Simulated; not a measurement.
**Ta3N: a trial structure relaxed**

Where does Ta3N go from the start given, Cu3Pd type (P4/mmm, No. 123)?

Computed with an electronic-structure code (DFT PBE, scalar-relativistic, plane waves, PAW, unless a step's input says otherwise).

6 further runs of the same task are left out: 1 that didn't finish, 5 set aside as unsound or not needed.

**1. Starting point**

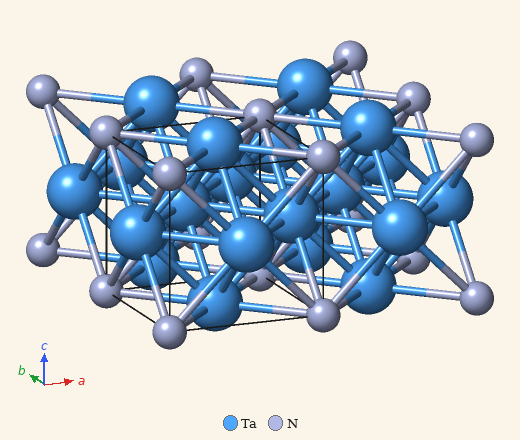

Start, viewed slightly off an axis; tantalum blue, nitrogen light blue. 2×2×1 cells are drawn. Atoms on the faces are drawn again on the opposite ones.

As a file:

```cif
data_structure
_symmetry_space_group_name_H-M 'P 1'
_symmetry_Int_Tables_number 1
_cell_length_a 3.8984
_cell_length_b 3.8984
_cell_length_c 3.8583
_cell_angle_alpha 90.000
_cell_angle_beta 90.000
_cell_angle_gamma 90.000
_cell_volume 58.64
loop_
_atom_site_label
_atom_site_type_symbol
_atom_site_fract_x
_atom_site_fract_y
_atom_site_fract_z
_atom_site_occupancy
Ta1 Ta 0.00000 0.50000 0.50000 1
Ta2 Ta 0.50000 0.00000 0.50000 1
Ta3 Ta 0.50000 0.50000 0.00000 1
N1 N 0.00000 0.00000 0.00000 1
```

This is candidate A: Cu3Pd type (P4/mmm, No. 123).

**2. Probe: one point at the start (candidate A)**

Input file input.yaml:

```yaml
crystal:
  lattice:
    - [3.8984154161, 0.0, 0.0]
    - [0.0, 3.8984154161, 0.0]
    - [0.0, 0.0, 3.8583451468]
  atoms:
    - { symbol: Ta, position: [0.0, 0.5, 0.5] }
    - { symbol: Ta, position: [0.5, 0.0, 0.5] }
    - { symbol: Ta, position: [0.5, 0.5, 0.0] }
    - { symbol: "N", position: [0.0, 0.0, 0.0] }
basis:
  ecutwfc: 420
kpoints:
  mp_grid: { grid: [6, 6, 6] }
hamiltonian:
  xc: pbe
scf:
  occupations: { method: gaussian, width: 0.1 }
  lower_state_search: "off"
output:
  forces: true
  stress: true
  eigenvalues: true
```

On the command line:

```console
dft run input.yaml --threads 1 --pin off --max-ram 2560MiB --backend cpu --events-out ev --progress --plain --runs-dir out
```

What it wrote, shortened:

```text
[...]
SCF converged after 6 iterations
Free energy (F): -30176.618614 eV
[...]
E sigma→0 (E₀):  -30176.611940 eV
Entropy (-TS):   -0.013349 eV (-3.337 meV/atom)
Fermi energy:    18.981410 eV
[...]
--- Forces (eV/Å), atoms counted from 1 ---
  atom   1  Ta    -0.00000000    -0.00000000     0.00000000
  atom   2  Ta    -0.00000000    -0.00000000    -0.00000000
  atom   3  Ta     0.00000000    -0.00000000    -0.00000000
  atom   4  N      0.00000000    -0.00000000     0.00000000
[...]
--- Stress (GPa, compression-positive) ---
       12.099280      -0.000000      -0.000000
       -0.000000      12.099280      -0.000000
       -0.000000      -0.000000      11.179265
  P = ⅓ Tr σ = 11.7926 GPa (117.926 kbar)
--- Band table (eV; the first three rows and the last of 40) ---
  k-point 0: bands = ["-48.5686", "-48.3322", "-48.2955", "-15.8052", "-15.8052", "-15.7979", "-14.9359", "-14.9146", "-14.9146", "-14.3554", "-14.3554", "-14.3421", "4.1602", "11.8281", "15.3669", "15.4139", "15.5751", "15.5979", "15.5979", "15.9307", "15.9307", "15.9729", "16.6582", [...]
[...]
```

Wall time 1.6 s (1 thread of Intel Xeon 6975P-C (Granite Rapids), shared host); peak memory 0.39 GiB.

Read-out: pressure 11.8 GPa, largest force 0.00 eV/Å, gap on this mesh none (metal). Stress or forces are large, so a loose relaxation on a coarse mesh comes first.

**3. Coarse relaxation (candidate A)**

Changes to input.yaml since step 2:

```diff
@@ -13,3 +13,3 @@
 kpoints:
-  mp_grid: { grid: [6, 6, 6] }
+  mp_grid: { grid: [4, 4, 4] }
 hamiltonian:
@@ -23 +23,6 @@
   eigenvalues: true
+relax:
+  adjacent_minimum: "off"
+  f_tol: 0.04
+  max_steps: 70
+  cell: { stress_tol: 0.4 }
```

On the command line:

```console
dft run input.yaml --threads 1 --pin off --max-ram 2560MiB --backend cpu --events-out ev --progress --plain --runs-dir out
```

What it wrote:

```text
Warning: RAYON_NUM_THREADS=1 ignored (pool sized by the plan → 1); use --threads N
Engine: dft, x86_64-unknown-linux-gnu
Pseudopotentials: kind: paw
Pseudopotential: Ta, paw, valence charge 13, recommended cutoff 420 eV (normal), Ta.paw
Pseudopotential: N, paw, valence charge 5, recommended cutoff 420 eV (normal), N.paw
Functional definition: PBE
  parameter kappa = 0.804
  parameter beta = 0.06672455060314922
  exchange = pbe_x(kappa = kappa, mu = beta*pi^2/3)
  correlation = pbe_c(beta = beta)
Crystal: 4 atoms, lattice volume = 58.638 Å³
Basis set: ecut = 420 eV, 1173 PW (Γ), exchange–correlation on 54×54×54 points (8 copies of the dense FFT grid, shifted against one another)
Bands: 27, of which v1, the nominal top of the filled ones, is band 22 counted from 1 (21 counted from 0)
Symmetry: 16 space group operations
Space group: P4/mmm (ITA 123), of the structure as read, at distance tolerance 3.9e-5 Å
k-points: 18 of 64
Non-local potential: Ta, projectors of the file, l = 0: 3, l = 1: 2, l = 2: 2, l = 3: 1
Non-local potential: N, projectors of the file, l = 0: 2, l = 1: 2, l = 2: 1
PAW form: soft (Blöchl's): semilocal exchange-correlation on the pseudo side does not see the compensation charge
PAW one-centre angular grid: Ta, 590 points (default); XC on 64 Gauss nodes
PAW one-centre angular grid: N, 110 points (default); XC on 64 Gauss nodes
Initial density: superposition of atomic densities (neutral atoms: chi_scale 0, normalization atom), corrected by the library's trained network
Initial wavefunctions: pseudopotential atomic-orbital guess
Functional: x = pbe(κ = 0.804, μ = 0.2195149727645171), c = pbe(β = 0.06672455060314922)
SCF iter   1: F=—  HF=-30176.433985 eV  |F-HF|=—  |Δ(HF+E_count)|=         —  Δρ=7.25e-3  dr2=1.76e-2  ethr=1.77e-3  ⟨swp⟩=5.3  Hψ=2028  notcnv=0
preconditioner: auto → Kerker (q_TF=auto, 2.601 Å⁻¹)  [metal: Δε(μ)=0.039 eV  Ē_g=6.024 eV  σ=0.100 eV  W_gap=0.21  n_scr=18 (ndim 8)  ℏωp=21.7 eV  f_vac=0.000  D(μ)=7.50/eV (n_scr^D=92)]
SCF iter   2: F=—  HF=-30176.433029 eV  |F-HF|=—  |Δ(HF+E_count)|=   9.56e-4  Δρ=3.77e-3  dr2=3.86e-3  ethr=4.00e-5  ⟨swp⟩=1.0  Hψ=630  notcnv=0
SCF iter   3: F=—  HF=-30176.433131 eV  |F-HF|=—  |Δ(HF+E_count)|=   1.02e-4  Δρ=6.82e-4  dr2=1.48e-4  ethr=8.78e-6  ⟨swp⟩=2.1  Hψ=582  notcnv=0
SCF iter   4: F=—  HF=-30176.433134 eV  |F-HF|=—  |Δ(HF+E_count)|=   2.80e-6  Δρ=1.01e-4  dr2=4.08e-6  ethr=3.36e-7  ⟨swp⟩=2.1  Hψ=699  notcnv=0
SCF iter   5: F=—  HF=-30176.433122 eV  |F-HF|=—  |Δ(HF+E_count)|=   1.21e-5  Δρ=1.20e-5  dr2=7.20e-8  ethr=9.27e-9  ⟨swp⟩=2.3  Hψ=646  notcnv=0
SCF iter   6: F=-30176.433122 eV  HF=-30176.433122 eV  |F-HF|=1.42e-10  |Δ(HF+E_count)|=   6.17e-9  Δρ=2.42e-6  dr2=2.27e-9  ethr=1.64e-10  ⟨swp⟩=2.7  Hψ=1671  notcnv=0
SCF 1 converged in 6 iterations: F = -30176.433122 eV  dr2 = 2.27e-9
relax step   1: F+E_penalty+E_count = -30176.43312188 eV  Δ(F+E_penalty+E_count) = +0.000e0 eV  max|allowed force component| = 1.688e-28 eV/Å  Δτ_max = 0.0000 Å  P = +12.926 GPa  Ω = 58.638 Å³  (6 SCF iters, dr2 threshold 1.00e-7 eV, accepted)
Crystal: 4 atoms, lattice volume = 66.969 Å³
Basis set: ecut = 420 eV, 1341 PW (Γ), exchange–correlation on 54×54×54 points (8 copies of the dense FFT grid, shifted against one another)
Initial density: handed on by an earlier stage of this run
Initial wavefunctions: those handed on with the density
SCF iter   1: F=—  HF=-30176.637484 eV  |F-HF|=—  |Δ(HF+E_count)|=         —  Δρ=3.19e-2  dr2=1.55e0  ethr=3.10e-3  ⟨swp⟩=8.2  Hψ=2368  notcnv=0
preconditioner: auto → Kerker (q_TF=auto, 2.544 Å⁻¹)  [metal: Δε(μ)=0.016 eV  Ē_g=5.503 eV  σ=0.100 eV  W_gap=0.09  n_scr=18 (ndim 8)  ℏωp=20.3 eV  f_vac=0.000  D(μ)=8.28/eV (n_scr^D=122)]
SCF iter   2: F=—  HF=-30176.483783 eV  |F-HF|=—  |Δ(HF+E_count)|=   1.54e-1  Δρ=1.31e-2  dr2=3.27e-1  ethr=3.10e-3  ⟨swp⟩=1.1  Hψ=632  notcnv=0
SCF iter   3: F=—  HF=-30176.431601 eV  |F-HF|=—  |Δ(HF+E_count)|=   5.22e-2  Δρ=3.13e-3  dr2=1.16e-2  ethr=7.43e-4  ⟨swp⟩=2.0  Hψ=625  notcnv=0
SCF iter   4: F=—  HF=-30176.428085 eV  |F-HF|=—  |Δ(HF+E_count)|=   3.52e-3  Δρ=6.65e-4  dr2=3.31e-4  ethr=2.64e-5  ⟨swp⟩=2.2  Hψ=725  notcnv=0  defer=2
SCF iter   5: F=—  HF=-30176.427914 eV  |F-HF|=—  |Δ(HF+E_count)|=   1.70e-4  Δρ=1.70e-4  dr2=1.31e-5  ethr=7.53e-7  ⟨swp⟩=2.2  Hψ=621  notcnv=0  defer=2
SCF iter   6: F=-30176.427916 eV  HF=-30176.427916 eV  |F-HF|=2.16e-8  |Δ(HF+E_count)|=   1.70e-6  Δρ=2.05e-5  dr2=1.84e-7  ethr=9.09e-10  ⟨swp⟩=5.1  Hψ=2332  notcnv=0
SCF 2 converged in 6 iterations: F = -30176.427916 eV  dr2 = 1.84e-7
relax step   2: F+E_penalty+E_count = -30176.42791582 eV  Δ(F+E_penalty+E_count) = +5.206e-3 eV  max|allowed force component| = 2.889e-29 eV/Å  Δτ_max = 0.0000 Å  P = -10.346 GPa  Ω = 66.969 Å³  energy of the carried Pulay correction = -1.010e-2 eV  (6 SCF iters, dr2 threshold 4.00e-7 eV, accepted)
Crystal: 4 atoms, lattice volume = 63.152 Å³
Basis set: ecut = 420 eV, 1253 PW (Γ), exchange–correlation on 54×54×54 points (8 copies of the dense FFT grid, shifted against one another)
iter 1 solved again at ethr=5.18e-4 eV; its pass at ethr=3.10e-3 eV (dr2=2.28e-1 eV) is discarded
SCF iter   1: F=—  HF=-30176.633353 eV  |F-HF|=—  |Δ(HF+E_count)|=         —  Δρ=1.27e-2  dr2=2.28e-1  ethr=5.18e-4  ⟨swp⟩=1.0  Hψ=2834  notcnv=0
preconditioner: auto → Kerker (q_TF=auto, 2.569 Å⁻¹)  [metal: Δε(μ)=0.048 eV  Ē_g=5.612 eV  σ=0.100 eV  W_gap=0.27  n_scr=18 (ndim 8)  ℏωp=20.9 eV  f_vac=0.000  D(μ)=5.48/eV (n_scr^D=80)]
SCF iter   2: F=—  HF=-30176.608405 eV  |F-HF|=—  |Δ(HF+E_count)|=   2.49e-2  Δρ=5.03e-3  dr2=4.74e-2  ethr=5.17e-4  ⟨swp⟩=1.3  Hψ=492  notcnv=0
SCF iter   3: F=—  HF=-30176.599887 eV  |F-HF|=—  |Δ(HF+E_count)|=   8.52e-3  Δρ=1.39e-3  dr2=2.34e-3  ethr=1.08e-4  ⟨swp⟩=1.7  Hψ=537  notcnv=0
SCF iter   4: F=—  HF=-30176.599196 eV  |F-HF|=—  |Δ(HF+E_count)|=   6.91e-4  Δρ=3.08e-4  dr2=5.12e-5  ethr=5.32e-6  ⟨swp⟩=2.2  Hψ=690  notcnv=0
SCF iter   5: F=—  HF=-30176.599102 eV  |F-HF|=—  |Δ(HF+E_count)|=   9.42e-5  Δρ=5.25e-5  dr2=1.11e-6  ethr=1.16e-7  ⟨swp⟩=2.2  Hψ=656  notcnv=0
SCF iter   6: F=-30176.599102 eV  HF=-30176.599102 eV  |F-HF|=3.46e-9  |Δ(HF+E_count)|=   2.85e-7  Δρ=7.53e-6  dr2=3.04e-8  ethr=9.09e-10  ⟨swp⟩=6.0  Hψ=1936  notcnv=0
SCF 3 converged in 6 iterations: F = -30176.599102 eV  dr2 = 3.04e-8
relax step   3: F+E_penalty+E_count = -30176.59910186 eV  Δ(F+E_penalty+E_count) = -1.712e-1 eV  max|allowed force component| = 3.994e-30 eV/Å  Δτ_max = 0.0000 Å  P = -1.408 GPa  Ω = 63.152 Å³  energy of the carried Pulay correction = -5.645e-3 eV  (6 SCF iters, dr2 threshold 4.00e-7 eV, accepted)
[... from here on, the SCF cycles and remarks between the steps are left out ...]
relax step   4: F+E_penalty+E_count = -30176.72849018 eV  Δ(F+E_penalty+E_count) = -1.294e-1 eV  max|allowed force component| = 4.930e-30 eV/Å  Δτ_max = 0.0000 Å  P = +2.910 GPa  Ω = 61.735 Å³  energy of the carried Pulay correction = -3.926e-3 eV  (6 SCF iters, dr2 threshold 4.00e-7 eV, accepted)
relax step   5: F+E_penalty+E_count = -30177.05463094 eV  Δ(F+E_penalty+E_count) = -3.261e-1 eV  max|allowed force component| = 4.635e-30 eV/Å  Δτ_max = 0.0000 Å  P = +3.519 GPa  Ω = 61.439 Å³  energy of the carried Pulay correction = -3.569e-3 eV  (6 SCF iters, dr2 threshold 4.00e-7 eV, accepted)
relax step   6: F+E_penalty+E_count = -30177.44305349 eV  Δ(F+E_penalty+E_count) = -3.884e-1 eV  max|allowed force component| = 3.155e-30 eV/Å  Δτ_max = 0.0000 Å  P = +1.673 GPa  Ω = 61.619 Å³  energy of the carried Pulay correction = -3.801e-3 eV  (6 SCF iters, dr2 threshold 4.00e-7 eV, accepted)
relax step   7: F+E_penalty+E_count = -30177.55216603 eV  Δ(F+E_penalty+E_count) = -1.091e-1 eV  max|allowed force component| = 2.712e-30 eV/Å  Δτ_max = 0.0000 Å  P = +3.034 GPa  Ω = 61.085 Å³  energy of the carried Pulay correction = -3.147e-3 eV  (6 SCF iters, dr2 threshold 4.00e-7 eV, accepted)
relax step   8: F+E_penalty+E_count = -30177.56261073 eV  Δ(F+E_penalty+E_count) = -1.044e-2 eV  max|allowed force component| = 3.353e-30 eV/Å  Δτ_max = 0.0000 Å  P = -1.276 GPa  Ω = 62.475 Å³  energy of the carried Pulay correction = -4.857e-3 eV  (6 SCF iters, dr2 threshold 4.00e-7 eV, accepted)
relax step   9: F+E_penalty+E_count = -30177.56637653 eV  Δ(F+E_penalty+E_count) = -3.766e-3 eV  max|allowed force component| = 1.874e-30 eV/Å  Δτ_max = 0.0000 Å  P = -0.044 GPa  Ω = 62.040 Å³  energy of the carried Pulay correction = -4.326e-3 eV  (6 SCF iters, dr2 threshold 4.00e-7 eV, accepted)
relax step  10: F+E_penalty+E_count = -30177.60728670 eV  Δ(F+E_penalty+E_count) = -4.091e-2 eV  max|allowed force component| = 2.367e-30 eV/Å  Δτ_max = 0.0000 Å  P = +0.537 GPa  Ω = 62.040 Å³  stress off target by 8.96e-1 GPa  SCF on the basis re-selected at this cell (its energy is not comparable with the rows above)  (6 SCF iters)
relax step  11: F+E_penalty+E_count = -30177.60786774 eV  Δ(F+E_penalty+E_count) = -5.810e-4 eV  max|allowed force component| = 7.100e-30 eV/Å  Δτ_max = 0.0000 Å  P = -0.111 GPa  Ω = 62.254 Å³  energy of the carried Pulay correction = -2.529e-4 eV  (6 SCF iters, dr2 threshold 4.00e-7 eV, accepted)
iter 1 solved again at ethr=1.13e-8 eV; its pass at ethr=3.10e-3 eV (dr2=4.98e-6 eV) is discarded
SCF iter   1: F=—  HF=-30177.608176 eV  |F-HF|=—  |Δ(HF+E_count)|=         —  Δρ=4.83e-5  dr2=5.57e-8  ethr=1.13e-8  ⟨swp⟩=3.6  Hψ=3544  notcnv=0
preconditioner: auto → Kerker (q_TF=auto, 2.575 Å⁻¹)  [metal: Δε(μ)=0.082 eV  Ē_g=5.648 eV  σ=0.100 eV  W_gap=0.43  n_scr=18 (ndim 8)  ℏωp=21.0 eV  f_vac=0.000  D(μ)=2.14/eV (n_scr^D=18)]
SCF iter   2: F=—  HF=-30177.608171 eV  |F-HF|=—  |Δ(HF+E_count)|=   4.49e-6  Δρ=2.45e-5  dr2=1.31e-8  ethr=1.27e-10  ⟨swp⟩=2.0  Hψ=797  notcnv=0
iter 3 did not close the SCF: its close was put off for the readings that it lacked (scf_convergence_deferred on its scf_iter line)
SCF iter   3: F=-30177.608172 eV  HF=-30177.608172 eV  |F-HF|=1.45e-9  |Δ(HF+E_count)|=   9.17e-7  Δρ=1.22e-6  dr2=1.63e-10  ethr=2.97e-11  ⟨swp⟩=2.0  Hψ=646  notcnv=0
iter 4 did not close the SCF: its close was put off for the readings that it lacked (scf_convergence_deferred on its scf_iter line)
SCF iter   4: F=-30177.608172 eV  HF=-30177.608172 eV  |F-HF|=7.28e-12  |Δ(HF+E_count)|=   1.50e-9  Δρ=1.62e-7  dr2=1.65e-11  ethr=1.00e-12  ⟨swp⟩=1.7  Hψ=519  notcnv=0
iter 5 did not close the SCF: its close was put off for the readings that it lacked (scf_convergence_deferred on its scf_iter line)
SCF iter   5: F=-30177.608172 eV  HF=-30177.608172 eV  |F-HF|=1.09e-11  |Δ(HF+E_count)|=    0.00e0  Δρ=6.21e-8  dr2=3.35e-12  ethr=1.00e-12  ⟨swp⟩=1.0  Hψ=486  notcnv=0
iter 6 did not close the SCF: its close was put off for the readings that it lacked (scf_convergence_deferred on its scf_iter line)
SCF iter   6: F=-30177.608172 eV  HF=-30177.608172 eV  |F-HF|=2.18e-11  |Δ(HF+E_count)|=  7.28e-12  Δρ=1.38e-8  dr2=1.07e-13  ethr=1.00e-12  ⟨swp⟩=1.0  Hψ=486  notcnv=0
SCF iter   7: F=-30177.608172 eV  HF=-30177.608172 eV  |F-HF|=7.28e-12  |Δ(HF+E_count)|=  1.46e-11  Δρ=2.32e-9  dr2=3.60e-15  ethr=1.00e-12  ⟨swp⟩=1.0  Hψ=1044  notcnv=0
SCF 12 converged in 7 iterations: F = -30177.608172 eV  dr2 = 3.60e-15
relax step  12: F+E_penalty+E_count = -30177.60817221 eV  Δ(F+E_penalty+E_count) = -3.045e-4 eV  max|allowed force component| = 9.861e-31 eV/Å  Δτ_max = 0.0000 Å  P = -0.110 GPa  Ω = 62.254 Å³  stress off target by 1.58e-1 GPa  SCF on the basis re-selected at this cell (its energy is not comparable with the rows above)  (7 SCF iters)
basis re-selected at this cell: Δ(F+E_penalty+E_count) = -3.045e-4 eV, ΔP = +0.001 GPa vs the last step (what re-selecting the basis moved, of the pressure what is left beyond the Pulay correction that the steps carried, after the strain that the cell walked since its last selection, with what the two solves' SCF thresholds leave and, on support functions, any second-order correction that the steps lacked; it is no measure of the basis error at this ecutwfc). This SCF's stress stands 1.58e-1 GPa from its target on what of the cell is left free (relax.cell.stress_tol is 4.00e-1 GPa) and its largest allowed force component is 9.86e-31 eV/Å (relax.f_tol is 4.00e-2 eV/Å): within both
SCF converged after 7 iterations
Free energy (F): -30177.608172 eV
Harris-Foulkes:  -30177.608172 eV  (|F-HF|=7.28e-12)
Internal energy: -30177.597489 eV  (E = F + TS)
E sigma→0 (E₀):  -30177.602831 eV
Entropy (-TS):   -0.010683 eV (-2.671 meV/atom)
Fermi energy:    17.633303 eV
--- Per-component energies (eV) ---
  E_band       = -321.046991
  E_kinetic    = 1221.731361
  E_local      = -1899.212538  (includes V_loc(G=0)·N_el)
  E_nonlocal   = 92.808391
  E_hartree    = 653.381001
  E_xc         = -713.821293
  E_vxc        = -686.370570  (∫ρ·V_xc dr)
  E_paw        = -25316.158767  (= ΣΔE_a)
  E_vpaw       = -356.766229  (= ΣTr[D̂ρ^β])
  E_aug_tail   = 0.000592  (compensation charges beyond the density's cutoff)
  E_ewald      = -4216.326235
  E_smearing   = -0.010683  (= −TS)
  E_closure    = 0.000000  (closes the sum)
  Σ components = -30177.608172   (vs F -30177.608172, Δ=0.00e0)
--- Forces (eV/Å), atoms counted from 1 ---
  atom   1  Ta     0.00000000     0.00000000     0.00000000
  atom   2  Ta    -0.00000000     0.00000000     0.00000000
  atom   3  Ta    -0.00000000     0.00000000     0.00000000
  atom   4  N     -0.00000000     0.00000000     0.00000000
  max |Σ_I F_I| component: 3.55e-30 eV/Å
--- Stress (GPa, compression-positive) ---
       -0.158437      -0.000000      -0.000000
       -0.000000      -0.158437       0.000000
       -0.000000       0.000000      -0.012632
  P = ⅓ Tr σ = -0.1098 GPa (-1.098 kbar)
--- Band table (eV; the first three rows and the last of 18) ---
  k-point 0: bands = ["-50.2766", "-50.2281", "-49.2027", "-17.2673", "-17.2673", "-16.8368", "-16.8368", "-16.7828", "-16.5321", "-15.4815", "-15.4496", "-15.4496", "3.2336", "10.8425", "13.6263", "13.8577", "13.9858", "14.4493", "14.4493", "15.9718", "15.9718", "16.1363", "17.1015", "19.8034", "20.2806", "20.2806", "22.0867"]
  k-point 1: bands = ["-50.2633", "-50.2221", "-49.2044", "-17.1420", "-17.1420", "-16.8470", "-16.7619", "-16.7619", "-16.6746", "-15.7405", "-15.6462", "-15.6462", "3.6793", "11.9930", "13.5001", "13.6998", "13.6998", "14.6568", "15.2212", "15.3023", "16.3904", "16.3904", "19.7426", "20.0478", "20.0478", "20.4641", "20.4856"]
  k-point 2: bands = ["-50.2499", "-50.2161", "-49.2063", "-17.0355", "-17.0355", "-16.8935", "-16.8137", "-16.5768", "-16.5768", "-16.0077", "-15.9344", "-15.9344", "4.2004", "11.3805", "13.1584", "13.1584", "14.7558", "15.8083", "16.7714", "17.1653", "17.1653", "17.5784", "18.0269", "18.0269", "18.5576", "20.8790", "20.8807"]
  k-point 17: bands = ["-50.2329", "-50.2329", "-49.2063", "-17.3847", "-17.1645", "-17.1578", "-17.1578", "-16.7867", "-16.4288", "-15.5752", "-15.5752", "-15.3700", "3.9150", "13.1405", "13.1405", "13.4891", "13.6522", "14.5289", "14.5289", "15.3830", "16.3438", "17.7721", "17.7721", "19.2239", "19.7811", "22.3727", "22.3842"]
--- Relaxed structure (10 steps of the walk, 10 accepted, 2 SCFs on fresh bases) ---
  F+E_penalty+E_count = -30177.60817221 eV   max|allowed force component| = 9.861e-31 eV/Å   (the final SCF, on the basis selected at the relaxed cell)
  cell:  # Å, volume = 62.2540 Å³
    - [4.412122454707551, 7.851082481660035e-34, 4.710657093002016e-33]
    - [-7.609510712993574e-34, 4.412122454707551, -1.0342291346032933e-34]
    - [4.949143129951592e-33, -1.023598702615386e-34, 3.1979559464086753]
  atoms:
    - { symbol: Ta, position: [7.139531979120621e-33, 0.5, 0.5] }
    - { symbol: Ta, position: [0.5, 8.598406847752508e-34, 0.5] }
    - { symbol: Ta, position: [0.5, 0.5, -1.6114226394509552e-34] }
    - { symbol: N, position: [-6.63422579113138e-33, 6.756110781768097e-35, 1.4636002344253183e-35] }
```

It took 14 s on 1 thread of Intel Xeon 6975P-C (Granite Rapids), shared host; peak memory 0.39 GiB.

Step by step:

```
step  energy from step 1 (eV/cell)  largest force component (eV/Å)  pressure (GPa)  volume (Å³)
   1                        0.0000                          0.0000           12.93        58.64
   2                        0.0052                          0.0000          -10.35        66.97
   3                       -0.1660                          0.0000           -1.41        63.15
   4                       -0.2954                          0.0000            2.91        61.74
   5                       -0.6215                          0.0000            3.52        61.44
   6                       -1.0099                          0.0000            1.67        61.62
   7                       -1.1190                          0.0000            3.03        61.08
   8                       -1.1295                          0.0000           -1.28        62.48
   9                       -1.1333                          0.0000           -0.04        62.04
  10                       -1.1742                          0.0000            0.54        62.04
  11                       -1.1747                          0.0000           -0.11        62.25
  12                       -1.1751                          0.0000           -0.11        62.25
```

Step 1 is the start. Steps 10, 12 each repeat the geometry before them on a plane-wave basis chosen anew, so the energy can jump there without any move. The walk judges its steps with a correction for the finite basis (Pulay term) that this column leaves out, so accepted steps can climb here and lower ones be refused.

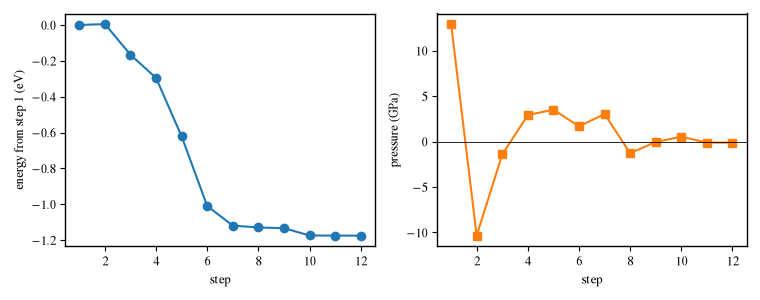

Energy and pressure along the relaxation.

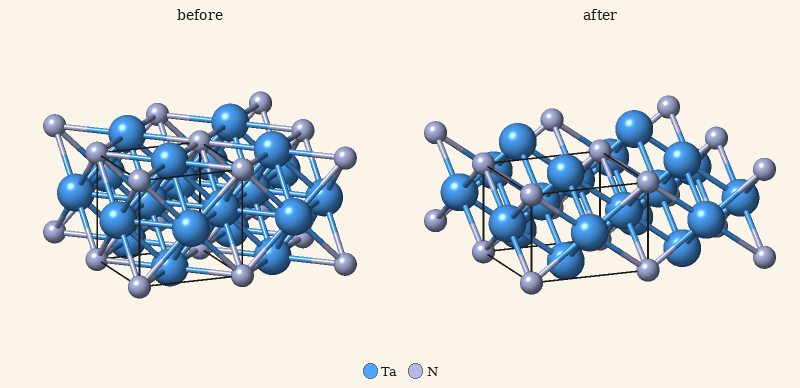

The structure before (left) and after (right) the relaxation, drawn at the same scale.

|  | before | after | change |
| --- | --- | --- | --- |
| a (Å) | 3.898 | 4.412 | +13.2 % |
| b (Å) | 3.898 | 4.412 | +13.2 % |
| c (Å) | 3.858 | 3.198 | -17.1 % |
| volume (Å³/atom) | 14.66 | 15.56 | +6.2 % |
| shortest distance (Å) | 2.742 | 2.725 | -0.7 % |
| space group (0.01 Å) | P4/mmm | P4/mmm | same |

Forces and stress were held to the start's 16 operations: a distortion of lower symmetry was not tested.

(Part 1 of 3 ends here.)
